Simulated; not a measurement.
# BeMg− (doublet): HSE06, B2PLYP over a scan of the distance Be1–Mg2, aug-cc-pVDZ

Aim: run BeMg− (doublet) with these functionals over a scan of the distance Be1–Mg2, and hold them against the top wave-function level at the same points.

Computed with an electronic-structure code, Gaussian basis. Level: aug-cc-pVDZ, all electrons in the functionals, frozen cores in the correlation of double hybrids and RPA.

Plan: HSE06, B2PLYP, at 2.212 Å; 2.422 Å; 2.713 Å; 2.912 Å; 3.235 Å; 3.745 Å; 4.443 Å; 4.990 Å; 6.009 Å; 7.173 Å; 9.317 Å.

22 further runs of the same task are left out: 2 for a known fault of the program, 19 that didn't finish, 1 set aside as unsound or not needed.

### Step 1. The system

The geometry derives from a PBE0/def2-TZVPD stationary point (not a proven minimum). One bond is set to the value named and the two fragments are kept rigid.

2 atoms, charge -1, spin multiplicity 2.

Atoms are counted from 1 here; the program's logs count them from 0.

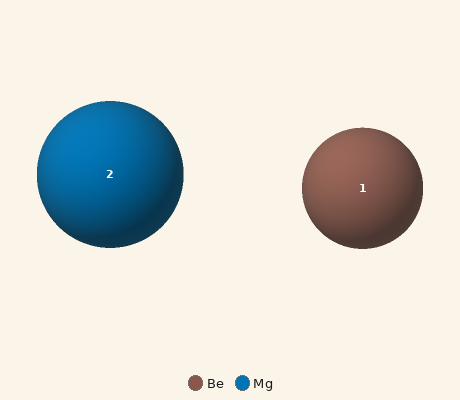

The geometry (beryllium brown, magnesium blue); atoms are numbered from 1 in the order of the file.

As a file:

```xyz
2

Be    0.0000    0.0000    0.0000
Mg    0.0000    0.0000    2.7131
```

No dispersion term is added. HSE06 is the plane-wave form.

The geometry shown and the zero of energy belong to the point 2.713 Å. The yardstick, FCI, and other wave-function levels (R restricted, U unrestricted, valence and pair active spaces) come from earlier runs.

### Step 2. HSE06, 2.212 Å

File in.yaml:

```yaml
crystal:
  periodic: [false, false, false]
  atoms:
    - {symbol: Be, position_ang: [0.000000, 0.000000, 0.000000]}
    - {symbol: Mg, position_ang: [0.000000, 0.000000, 2.212000]}
basis:
  gaussian: {orbitals: aug-cc-pVDZ}
total_charge: -1
magnetization: {spin_polarized: true, initial_magnetization: 1}
hamiltonian: {xc: {name: HSE06}}
```

On the command line:

```bash
> dft run in.yaml --threads 1 --pin off --events-out ev --progress --plain --max-ram 2393MiB
```

Log:

```text
Functional definition: HSE06
  name "HSE06"
  cite "Heyd, Scuseria & Ernzerhof, J. Chem. Phys. 118, 8207 (2003) doi:10.1063/1.1564060"
  cite "Krukau, Vydrov, Izmaylov & Scuseria, J. Chem. Phys. 125, 224106 (2006) doi:10.1063/1.2404663"
  cite "Heyd & Scuseria, J. Chem. Phys. 120, 7274 (2004) doi:10.1063/1.1668634"
  cite "Ernzerhof & Perdew, J. Chem. Phys. 109, 3313 (1998) doi:10.1063/1.476928"
  cite "Perdew, Burke & Ernzerhof, Phys. Rev. Lett. 77, 3865 (1996) doi:10.1103/PhysRevLett.77.3865"
  parent pbe
  parameter a = 0.25
  parameter omega = 0.11/bohr
  # The whole range is PBE's own exchange, as in plane waves. The composition of these papers is wPBEh.
  exchange = pbe_x - a*pbe_x_sr(omega) + a*exact_x_sr(omega)
  correlation = pbe_c
500 factors; their error is unknown
83 factors; integrals over basis functions are off by at most 7.2e-6 eV
mean field evaluation 1: about -5837.6757 eV, gradient 7.9e0 eV
mean field evaluation 2: about -5834.2990 eV, gradient 1.7e1 eV
mean field evaluation 4: about -5839.2920 eV, gradient 2.9e0 eV
mean field evaluation 8: about -5839.4990 eV, gradient 5.0e-2 eV
mean field evaluation 16: about -5839.5079 eV, gradient 1.6e-2 eV
mean field evaluation 32: about -5839.5080 eV, gradient 2.9e-2 eV
mean field evaluation 64: about -5839.5080 eV, gradient 2.3e-4 eV
mean field evaluation 96: about -5837.4745 eV, gradient 3.8e0 eV
mean field evaluation 128: about -5838.3682 eV, gradient 1.6e0 eV
mean field evaluation 160: about -5838.6789 eV, gradient 4.9e-2 eV
mean field -5839.50797089 eV, -214.5979597695 hartree, gradient 4.9e-6 eV, S^2 0.920683; 12 other end points of the search recorded, 0 dependent functions left out
reference -5839.50801241 eV, -214.5979612952 hartree; 9, 8 occupied and 41, 42 virtual orbitals, 500 factors
Total energy: -5839.50801241 eV, -214.5979612952 hartree
```

It took 14 s on 1 thread of Arm Neoverse V1, shared host.

From the report: ⟨S²⟩ of the determinant 0.921 (pure doublet: 0.75).

### Step 3. HSE06, 2.422 Å

Changes to in.yaml since step 2:

```diff
@@ -4,3 +4,3 @@
     - {symbol: Be, position_ang: [0.000000, 0.000000, 0.000000]}
-    - {symbol: Mg, position_ang: [0.000000, 0.000000, 2.212000]}
+    - {symbol: Mg, position_ang: [0.000000, 0.000000, 2.422000]}
 basis:
```

Launched as before.

Log, cut to the lines that bear on the results:

```text
Functional definition: HSE06
  name "HSE06"
  cite "Heyd, Scuseria & Ernzerhof, J. Chem. Phys. 118, 8207 (2003) doi:10.1063/1.1564060"
  cite "Krukau, Vydrov, Izmaylov & Scuseria, J. Chem. Phys. 125, 224106 (2006) doi:10.1063/1.2404663"
  cite "Heyd & Scuseria, J. Chem. Phys. 120, 7274 (2004) doi:10.1063/1.1668634"
  cite "Ernzerhof & Perdew, J. Chem. Phys. 109, 3313 (1998) doi:10.1063/1.476928"
  cite "Perdew, Burke & Ernzerhof, Phys. Rev. Lett. 77, 3865 (1996) doi:10.1103/PhysRevLett.77.3865"
  parent pbe
[...]
  # The whole range is PBE's own exchange, as in plane waves. The composition of these papers is wPBEh.
[...]
500 factors; their error is unknown
83 factors; integrals over basis functions are off by at most 8.3e-6 eV
[...]
mean field -5839.80629743 eV, -214.6089230675 hartree, gradient 2.9e-6 eV, S^2 0.818768; 12 other end points of the search recorded, 0 dependent functions left out
reference -5839.80633896 eV, -214.6089245938 hartree; 9, 8 occupied and 41, 42 virtual orbitals, 500 factors
Total energy: -5839.80633896 eV, -214.6089245938 hartree
```

Run time: 15 s. Hardware: 1 thread of Arm Neoverse V1, shared host.

From the report: ⟨S²⟩ of the determinant 0.819 (pure doublet: 0.75).

### Step 4. HSE06, 2.713 Å

Changes to in.yaml since step 3:

```diff
@@ -4,3 +4,3 @@
     - {symbol: Be, position_ang: [0.000000, 0.000000, 0.000000]}
-    - {symbol: Mg, position_ang: [0.000000, 0.000000, 2.422000]}
+    - {symbol: Mg, position_ang: [0.000000, 0.000000, 2.713100]}
 basis:
```

Launched as before.

Log, cut to the lines that bear on the results:

```text
Functional definition: HSE06
  name "HSE06"
  cite "Heyd, Scuseria & Ernzerhof, J. Chem. Phys. 118, 8207 (2003) doi:10.1063/1.1564060"
  cite "Krukau, Vydrov, Izmaylov & Scuseria, J. Chem. Phys. 125, 224106 (2006) doi:10.1063/1.2404663"
  cite "Heyd & Scuseria, J. Chem. Phys. 120, 7274 (2004) doi:10.1063/1.1668634"
  cite "Ernzerhof & Perdew, J. Chem. Phys. 109, 3313 (1998) doi:10.1063/1.476928"
  cite "Perdew, Burke & Ernzerhof, Phys. Rev. Lett. 77, 3865 (1996) doi:10.1103/PhysRevLett.77.3865"
  parent pbe
[...]
  # The whole range is PBE's own exchange, as in plane waves. The composition of these papers is wPBEh.
[...]
500 factors; their error is unknown
83 factors; integrals over basis functions are off by at most 9.9e-6 eV
[...]
mean field -5839.91840421 eV, -214.6130429159 hartree, gradient 4.4e-6 eV, S^2 0.760436; 10 other end points of the search recorded, 0 dependent functions left out
reference -5839.91844697 eV, -214.6130444873 hartree; 9, 8 occupied and 41, 42 virtual orbitals, 500 factors
Total energy: -5839.91844697 eV, -214.6130444873 hartree
```

It took 11 s on 1 thread of Arm Neoverse V1, shared host.

From the report: ⟨S²⟩ of the determinant 0.760 (pure doublet: 0.75).

### Step 5. HSE06, 2.912 Å

Changes to in.yaml since step 4:

```diff
@@ -4,3 +4,3 @@
     - {symbol: Be, position_ang: [0.000000, 0.000000, 0.000000]}
-    - {symbol: Mg, position_ang: [0.000000, 0.000000, 2.713100]}
+    - {symbol: Mg, position_ang: [0.000000, 0.000000, 2.912000]}
 basis:
```

Launched as before.

Log, cut to the lines that bear on the results:

```text
Functional definition: HSE06
  name "HSE06"
  cite "Heyd, Scuseria & Ernzerhof, J. Chem. Phys. 118, 8207 (2003) doi:10.1063/1.1564060"
  cite "Krukau, Vydrov, Izmaylov & Scuseria, J. Chem. Phys. 125, 224106 (2006) doi:10.1063/1.2404663"
  cite "Heyd & Scuseria, J. Chem. Phys. 120, 7274 (2004) doi:10.1063/1.1668634"
  cite "Ernzerhof & Perdew, J. Chem. Phys. 109, 3313 (1998) doi:10.1063/1.476928"
  cite "Perdew, Burke & Ernzerhof, Phys. Rev. Lett. 77, 3865 (1996) doi:10.1103/PhysRevLett.77.3865"
  parent pbe
[...]
  # The whole range is PBE's own exchange, as in plane waves. The composition of these papers is wPBEh.
[...]
500 factors; their error is unknown
83 factors; integrals over basis functions are off by at most 1.1e-5 eV
[...]
mean field -5839.89881388 eV, -214.6123229844 hartree, gradient 1.4e-6 eV, S^2 0.756747; 12 other end points of the search recorded, 0 dependent functions left out
reference -5839.89885752 eV, -214.6123245883 hartree; 9, 8 occupied and 41, 42 virtual orbitals, 500 factors
Total energy: -5839.89885752 eV, -214.6123245883 hartree
```

Run time: 12 s. Hardware: 1 thread of Arm Neoverse V1, shared host.

From the report: ⟨S²⟩ of the determinant 0.757 (pure doublet: 0.75).

From 2.713 Å: +0.020 eV.

### Step 6. HSE06, 3.235 Å

Changes to in.yaml since step 5:

```diff
@@ -4,3 +4,3 @@
     - {symbol: Be, position_ang: [0.000000, 0.000000, 0.000000]}
-    - {symbol: Mg, position_ang: [0.000000, 0.000000, 2.912000]}
+    - {symbol: Mg, position_ang: [0.000000, 0.000000, 3.235000]}
 basis:
```

The command is unchanged.

Log, cut to the lines that bear on the results:

```text
Functional definition: HSE06
  name "HSE06"
  cite "Heyd, Scuseria & Ernzerhof, J. Chem. Phys. 118, 8207 (2003) doi:10.1063/1.1564060"
  cite "Krukau, Vydrov, Izmaylov & Scuseria, J. Chem. Phys. 125, 224106 (2006) doi:10.1063/1.2404663"
  cite "Heyd & Scuseria, J. Chem. Phys. 120, 7274 (2004) doi:10.1063/1.1668634"
  cite "Ernzerhof & Perdew, J. Chem. Phys. 109, 3313 (1998) doi:10.1063/1.476928"
  cite "Perdew, Burke & Ernzerhof, Phys. Rev. Lett. 77, 3865 (1996) doi:10.1103/PhysRevLett.77.3865"
  parent pbe
[...]
  # The whole range is PBE's own exchange, as in plane waves. The composition of these papers is wPBEh.
[...]
500 factors; their error is unknown
83 factors; integrals over basis functions are off by at most 2.1e-5 eV
[...]
mean field -5839.84519136 eV, -214.6103523932 hartree, gradient 2.5e-6 eV, S^2 0.764952; 10 other end points of the search recorded, 0 dependent functions left out
reference -5839.84524420 eV, -214.6103543350 hartree; 9, 8 occupied and 41, 42 virtual orbitals, 500 factors
Total energy: -5839.84524420 eV, -214.6103543350 hartree
```

Wall time 15 s (1 thread of Arm Neoverse V1, shared host).

From the report: ⟨S²⟩ of the determinant 0.765 (pure doublet: 0.75).

From 2.713 Å: +0.073 eV.

### Step 7. HSE06, 3.745 Å

Changes to in.yaml since step 6:

```diff
@@ -4,3 +4,3 @@
     - {symbol: Be, position_ang: [0.000000, 0.000000, 0.000000]}
-    - {symbol: Mg, position_ang: [0.000000, 0.000000, 3.235000]}
+    - {symbol: Mg, position_ang: [0.000000, 0.000000, 3.745000]}
 basis:
```

Same command.

Log, cut to the lines that bear on the results:

```text
Functional definition: HSE06
  name "HSE06"
  cite "Heyd, Scuseria & Ernzerhof, J. Chem. Phys. 118, 8207 (2003) doi:10.1063/1.1564060"
  cite "Krukau, Vydrov, Izmaylov & Scuseria, J. Chem. Phys. 125, 224106 (2006) doi:10.1063/1.2404663"
  cite "Heyd & Scuseria, J. Chem. Phys. 120, 7274 (2004) doi:10.1063/1.1668634"
  cite "Ernzerhof & Perdew, J. Chem. Phys. 109, 3313 (1998) doi:10.1063/1.476928"
  cite "Perdew, Burke & Ernzerhof, Phys. Rev. Lett. 77, 3865 (1996) doi:10.1103/PhysRevLett.77.3865"
  parent pbe
[...]
  # The whole range is PBE's own exchange, as in plane waves. The composition of these papers is wPBEh.
[...]
500 factors; their error is unknown
83 factors; integrals over basis functions are off by at most 1.6e-5 eV
[...]
mean field -5839.74777432 eV, -214.6067723830 hartree, gradient 8.2e-6 eV, S^2 0.763293; 10 other end points of the search recorded, 0 dependent functions left out
reference -5839.74783160 eV, -214.6067744882 hartree; 9, 8 occupied and 41, 42 virtual orbitals, 500 factors
Total energy: -5839.74783160 eV, -214.6067744882 hartree
```

Wall time 12 s (1 thread of Arm Neoverse V1, shared host).

From the report: ⟨S²⟩ of the determinant 0.763 (pure doublet: 0.75).

From 2.713 Å: +0.171 eV.

### Step 8. HSE06, 4.443 Å

Changes to in.yaml since step 7:

```diff
@@ -4,3 +4,3 @@
     - {symbol: Be, position_ang: [0.000000, 0.000000, 0.000000]}
-    - {symbol: Mg, position_ang: [0.000000, 0.000000, 3.745000]}
+    - {symbol: Mg, position_ang: [0.000000, 0.000000, 4.443000]}
 basis:
```

Launched as before.

Log, cut to the lines that bear on the results:

```text
Functional definition: HSE06
  name "HSE06"
  cite "Heyd, Scuseria & Ernzerhof, J. Chem. Phys. 118, 8207 (2003) doi:10.1063/1.1564060"
  cite "Krukau, Vydrov, Izmaylov & Scuseria, J. Chem. Phys. 125, 224106 (2006) doi:10.1063/1.2404663"
  cite "Heyd & Scuseria, J. Chem. Phys. 120, 7274 (2004) doi:10.1063/1.1668634"
  cite "Ernzerhof & Perdew, J. Chem. Phys. 109, 3313 (1998) doi:10.1063/1.476928"
  cite "Perdew, Burke & Ernzerhof, Phys. Rev. Lett. 77, 3865 (1996) doi:10.1103/PhysRevLett.77.3865"
  parent pbe
[...]
  # The whole range is PBE's own exchange, as in plane waves. The composition of these papers is wPBEh.
[...]
500 factors; their error is unknown
83 factors; integrals over basis functions are off by at most 2.2e-5 eV
[...]
mean field -5839.62534886 eV, -214.6022733302 hartree, gradient 9.0e-6 eV, S^2 0.759629; 9 other end points of the search recorded, 0 dependent functions left out
reference -5839.62540211 eV, -214.6022752872 hartree; 9, 8 occupied and 41, 42 virtual orbitals, 500 factors
Total energy: -5839.62540211 eV, -214.6022752872 hartree
```

It took 9.5 s on 1 thread of Arm Neoverse V1, shared host.

From the report: ⟨S²⟩ of the determinant 0.760 (pure doublet: 0.75).

From 2.713 Å: +0.293 eV.

### Step 9. HSE06, 4.990 Å

Changes to in.yaml since step 8:

```diff
@@ -4,3 +4,3 @@
     - {symbol: Be, position_ang: [0.000000, 0.000000, 0.000000]}
-    - {symbol: Mg, position_ang: [0.000000, 0.000000, 4.443000]}
+    - {symbol: Mg, position_ang: [0.000000, 0.000000, 4.990000]}
 basis:
```

Same command.

Log, cut to the lines that bear on the results:

```text
Functional definition: HSE06
  name "HSE06"
  cite "Heyd, Scuseria & Ernzerhof, J. Chem. Phys. 118, 8207 (2003) doi:10.1063/1.1564060"
  cite "Krukau, Vydrov, Izmaylov & Scuseria, J. Chem. Phys. 125, 224106 (2006) doi:10.1063/1.2404663"
  cite "Heyd & Scuseria, J. Chem. Phys. 120, 7274 (2004) doi:10.1063/1.1668634"
  cite "Ernzerhof & Perdew, J. Chem. Phys. 109, 3313 (1998) doi:10.1063/1.476928"
  cite "Perdew, Burke & Ernzerhof, Phys. Rev. Lett. 77, 3865 (1996) doi:10.1103/PhysRevLett.77.3865"
  parent pbe
[...]
  # The whole range is PBE's own exchange, as in plane waves. The composition of these papers is wPBEh.
[...]
500 factors; their error is unknown
83 factors; integrals over basis functions are off by at most 3.0e-5 eV
[...]
mean field -5839.56141968 eV, -214.5999239762 hartree, gradient 2.9e-6 eV, S^2 0.757154; 13 other end points of the search recorded, 0 dependent functions left out
reference -5839.56147126 eV, -214.5999258719 hartree; 9, 8 occupied and 41, 42 virtual orbitals, 500 factors
Total energy: -5839.56147126 eV, -214.5999258719 hartree
```

Wall time 13 s (1 thread of Arm Neoverse V1, shared host).

From the report: ⟨S²⟩ of the determinant 0.757 (pure doublet: 0.75).

From 2.713 Å: +0.357 eV.

### Step 10. HSE06, 6.009 Å

Changes to in.yaml since step 9:

```diff
@@ -4,3 +4,3 @@
     - {symbol: Be, position_ang: [0.000000, 0.000000, 0.000000]}
-    - {symbol: Mg, position_ang: [0.000000, 0.000000, 4.990000]}
+    - {symbol: Mg, position_ang: [0.000000, 0.000000, 6.009000]}
 basis:
```

Same command.

Log, cut to the lines that bear on the results:

```text
Functional definition: HSE06
  name "HSE06"
  cite "Heyd, Scuseria & Ernzerhof, J. Chem. Phys. 118, 8207 (2003) doi:10.1063/1.1564060"
  cite "Krukau, Vydrov, Izmaylov & Scuseria, J. Chem. Phys. 125, 224106 (2006) doi:10.1063/1.2404663"
  cite "Heyd & Scuseria, J. Chem. Phys. 120, 7274 (2004) doi:10.1063/1.1668634"
  cite "Ernzerhof & Perdew, J. Chem. Phys. 109, 3313 (1998) doi:10.1063/1.476928"
  cite "Perdew, Burke & Ernzerhof, Phys. Rev. Lett. 77, 3865 (1996) doi:10.1103/PhysRevLett.77.3865"
  parent pbe
[...]
  # The whole range is PBE's own exchange, as in plane waves. The composition of these papers is wPBEh.
[...]
500 factors; their error is unknown
83 factors; integrals over basis functions are off by at most 3.9e-5 eV
[...]
mean field -5839.49775593 eV, -214.5975843767 hartree, gradient 8.5e-6 eV, S^2 0.754579; 15 other end points of the search recorded, 0 dependent functions left out
reference -5839.49780895 eV, -214.5975863252 hartree; 9, 8 occupied and 41, 42 virtual orbitals, 500 factors
Total energy: -5839.49780895 eV, -214.5975863252 hartree
```

It took 18 s on 1 thread of Arm Neoverse V1, shared host.

From the report: ⟨S²⟩ of the determinant 0.755 (pure doublet: 0.75).

From 2.713 Å: +0.421 eV.

### Step 11. HSE06, 7.173 Å

Changes to in.yaml since step 10:

```diff
@@ -4,3 +4,3 @@
     - {symbol: Be, position_ang: [0.000000, 0.000000, 0.000000]}
-    - {symbol: Mg, position_ang: [0.000000, 0.000000, 6.009000]}
+    - {symbol: Mg, position_ang: [0.000000, 0.000000, 7.173000]}
 basis:
```

Launched as before.

Log, cut to the lines that bear on the results:

```text
Functional definition: HSE06
  name "HSE06"
  cite "Heyd, Scuseria & Ernzerhof, J. Chem. Phys. 118, 8207 (2003) doi:10.1063/1.1564060"
  cite "Krukau, Vydrov, Izmaylov & Scuseria, J. Chem. Phys. 125, 224106 (2006) doi:10.1063/1.2404663"
  cite "Heyd & Scuseria, J. Chem. Phys. 120, 7274 (2004) doi:10.1063/1.1668634"
  cite "Ernzerhof & Perdew, J. Chem. Phys. 109, 3313 (1998) doi:10.1063/1.476928"
  cite "Perdew, Burke & Ernzerhof, Phys. Rev. Lett. 77, 3865 (1996) doi:10.1103/PhysRevLett.77.3865"
  parent pbe
[...]
  # The whole range is PBE's own exchange, as in plane waves. The composition of these papers is wPBEh.
[...]
500 factors; their error is unknown
83 factors; integrals over basis functions are off by at most 4.1e-5 eV
[...]
mean field -5839.47752068 eV, -214.5968407450 hartree, gradient 6.0e-6 eV, S^2 0.753713; 15 other end points of the search recorded, 0 dependent functions left out
reference -5839.47757838 eV, -214.5968428655 hartree; 9, 8 occupied and 41, 42 virtual orbitals, 500 factors
Total energy: -5839.47757838 eV, -214.5968428655 hartree
```

Wall time 19 s (1 thread of Arm Neoverse V1, shared host).

From the report: ⟨S²⟩ of the determinant 0.754 (pure doublet: 0.75).

From 2.713 Å: +0.441 eV.

### Step 12. HSE06, 9.317 Å

Changes to in.yaml since step 11:

```diff
@@ -4,3 +4,3 @@
     - {symbol: Be, position_ang: [0.000000, 0.000000, 0.000000]}
-    - {symbol: Mg, position_ang: [0.000000, 0.000000, 7.173000]}
+    - {symbol: Mg, position_ang: [0.000000, 0.000000, 9.317000]}
 basis:
```

Launched as before.

Log, cut to the lines that bear on the results:

```text
Functional definition: HSE06
  name "HSE06"
  cite "Heyd, Scuseria & Ernzerhof, J. Chem. Phys. 118, 8207 (2003) doi:10.1063/1.1564060"
  cite "Krukau, Vydrov, Izmaylov & Scuseria, J. Chem. Phys. 125, 224106 (2006) doi:10.1063/1.2404663"
  cite "Heyd & Scuseria, J. Chem. Phys. 120, 7274 (2004) doi:10.1063/1.1668634"
  cite "Ernzerhof & Perdew, J. Chem. Phys. 109, 3313 (1998) doi:10.1063/1.476928"
  cite "Perdew, Burke & Ernzerhof, Phys. Rev. Lett. 77, 3865 (1996) doi:10.1103/PhysRevLett.77.3865"
  parent pbe
[...]
  # The whole range is PBE's own exchange, as in plane waves. The composition of these papers is wPBEh.
[...]
500 factors; their error is unknown
83 factors; integrals over basis functions are off by at most 4.4e-5 eV
[...]
mean field -5839.50087582 eV, -214.5976990307 hartree, gradient 7.2e-6 eV, S^2 0.753598; 19 other end points of the search recorded, 0 dependent functions left out
reference -5839.50093900 eV, -214.5977013523 hartree; 9, 8 occupied and 41, 42 virtual orbitals, 500 factors
Total energy: -5839.50093900 eV, -214.5977013523 hartree
```

It took 25 s on 1 thread of Arm Neoverse V1, shared host.

From the report: ⟨S²⟩ of the determinant 0.754 (pure doublet: 0.75).

From 2.713 Å: +0.418 eV.

### Step 13. B2PLYP, 2.212 Å

File in.yaml:

```yaml
crystal:
  periodic: [false, false, false]
  atoms:
    - {symbol: Be, position_ang: [0.000000, 0.000000, 0.000000]}
    - {symbol: Mg, position_ang: [0.000000, 0.000000, 2.212000]}
basis:
  gaussian: {orbitals: aug-cc-pVDZ}
total_charge: -1
magnetization: {spin_polarized: true, initial_magnetization: 1}
hamiltonian: {xc: {name: B2PLYP}}
correlation: {electrons: outside_noble_gas}
```

The command is unchanged.

Log, cut to the lines that bear on the results:

```text
Functional definition: B2PLYP
  name "B2PLYP"
  cite "Grimme, J. Chem. Phys. 124, 034108 (2006) doi:10.1063/1.2148954"
  cite "Becke, Phys. Rev. A 38, 3098 (1988) doi:10.1103/PhysRevA.38.3098"
  cite "Lee, Yang & Parr, Phys. Rev. B 37, 785 (1988) doi:10.1103/PhysRevB.37.785"
[...]
473 factors; integrals over basis functions are off by at most 8.8e-4 eV
[...]
mean field -5838.73201346 eV, -214.5694438598 hartree, gradient 3.0e-6 eV, S^2 1.132438; 13 other end points of the search recorded, 0 dependent functions left out
6 core orbitals not correlated: weight in the atoms' cores, before any rotation towards them, 1.000 or more for the frozen orbitals, at most 0.000 for the correlated occupied ones
reference -5838.73211534 eV, -214.5694476040 hartree; 3, 2 occupied and 41, 42 virtual orbitals, 473 factors
second order -2.31441628 eV of doubles, -0.00000000 eV of singles
Total energy: -5839.35700774 eV, -214.5924119759 hartree
```

Run time: 14 s. Hardware: 1 thread of Arm Neoverse V1, shared host.

From the report: ⟨S²⟩ of the determinant 1.132 (pure doublet: 0.75).

### Step 14. B2PLYP, 2.422 Å

Changes to in.yaml since step 13:

```diff
@@ -4,3 +4,3 @@
     - {symbol: Be, position_ang: [0.000000, 0.000000, 0.000000]}
-    - {symbol: Mg, position_ang: [0.000000, 0.000000, 2.212000]}
+    - {symbol: Mg, position_ang: [0.000000, 0.000000, 2.422000]}
 basis:
```

Launched as before.

Log, cut to the lines that bear on the results:

```text
Functional definition: B2PLYP
  name "B2PLYP"
  cite "Grimme, J. Chem. Phys. 124, 034108 (2006) doi:10.1063/1.2148954"
  cite "Becke, Phys. Rev. A 38, 3098 (1988) doi:10.1103/PhysRevA.38.3098"
  cite "Lee, Yang & Parr, Phys. Rev. B 37, 785 (1988) doi:10.1103/PhysRevB.37.785"
[...]
473 factors; integrals over basis functions are off by at most 6.7e-4 eV
[...]
mean field -5839.03651921 eV, -214.5806342398 hartree, gradient 4.2e-6 eV, S^2 1.028922; 10 other end points of the search recorded, 0 dependent functions left out
6 core orbitals not correlated: weight in the atoms' cores, before any rotation towards them, 1.000 or more for the frozen orbitals, at most 0.000 for the correlated occupied ones
reference -5839.03662207 eV, -214.5806380198 hartree; 3, 2 occupied and 41, 42 virtual orbitals, 473 factors
second order -2.38848164 eV of doubles, -0.00000000 eV of singles
Total energy: -5839.68151211 eV, -214.6043372917 hartree
```

It took 17 s on 1 thread of Arm Neoverse V1, shared host.

From the report: ⟨S²⟩ of the determinant 1.029 (pure doublet: 0.75).

[end of part 1 of 2]
